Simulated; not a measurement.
# GaN, GaP and GaAs: how the bands change down the column

GaN, GaP and GaAs in one structure type (P6₃mc), each computed with LDA. They differ in one element alone, N, P and As, which stand in one column of the periodic table. Each panel has its zero at its own valence-band top.

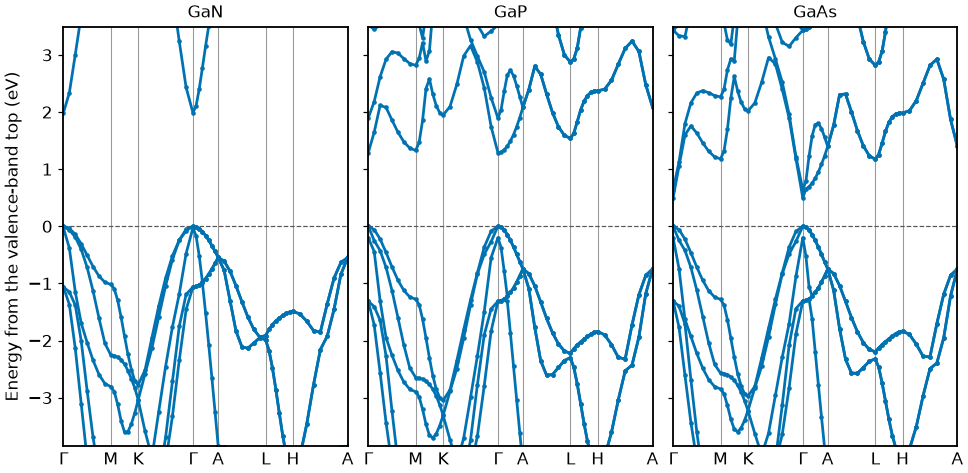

```
compound  a (Å)  gap on the path (eV)    kind  valence top  conduction bottom
     GaN   3.18                  1.99  direct            Γ                  Γ
     GaP   3.80                  1.29  direct            Γ                  Γ
    GaAs   3.95                  0.50  direct            Γ                  Γ
```

From GaN to GaAs the gap falls at each step, from 1.99 to 0.50 eV. All three gaps are direct on this path. Spin–orbit coupling is left out, which matters most for the heaviest of them.

Measured cost of the runs behind these results (LDA, 4 atoms, cutoff 420 eV), on shared hosts:

| run | formula | k-mesh | dense mesh | hardware | wall time |
| --- | --- | --- | --- | --- | --- |
| SCF | GaN | 12×12×6 | – | 4 threads of Arm Neoverse V2 | 2.1 s |
| SCF, dense-mesh levels and bands, from a saved state | GaN | 12×12×6 | 24×24×12 | 4 threads of Arm Neoverse V2 | 11 s |
| cell relaxation | GaP | 9×9×4 | – | 2 threads of Arm Neoverse V2 | 7.2 s |
| SCF, dense-mesh levels and bands, from a saved state | GaP | 9×9×4 | 18×18×10 | 2 threads of Arm Neoverse V2 | 24 s |
| cell relaxation | GaAs | 12×12×6 | – | 2 threads of Intel Xeon Platinum 8259CL at 2.50GHz (Skylake/Cascade Lake) | 32 s |
| SCF, dense-mesh levels and bands, from a saved state | GaAs | 12×12×6 | 18×18×10 | 2 threads of Intel Xeon Platinum 8259CL at 2.50GHz (Skylake/Cascade Lake) | 26 s |
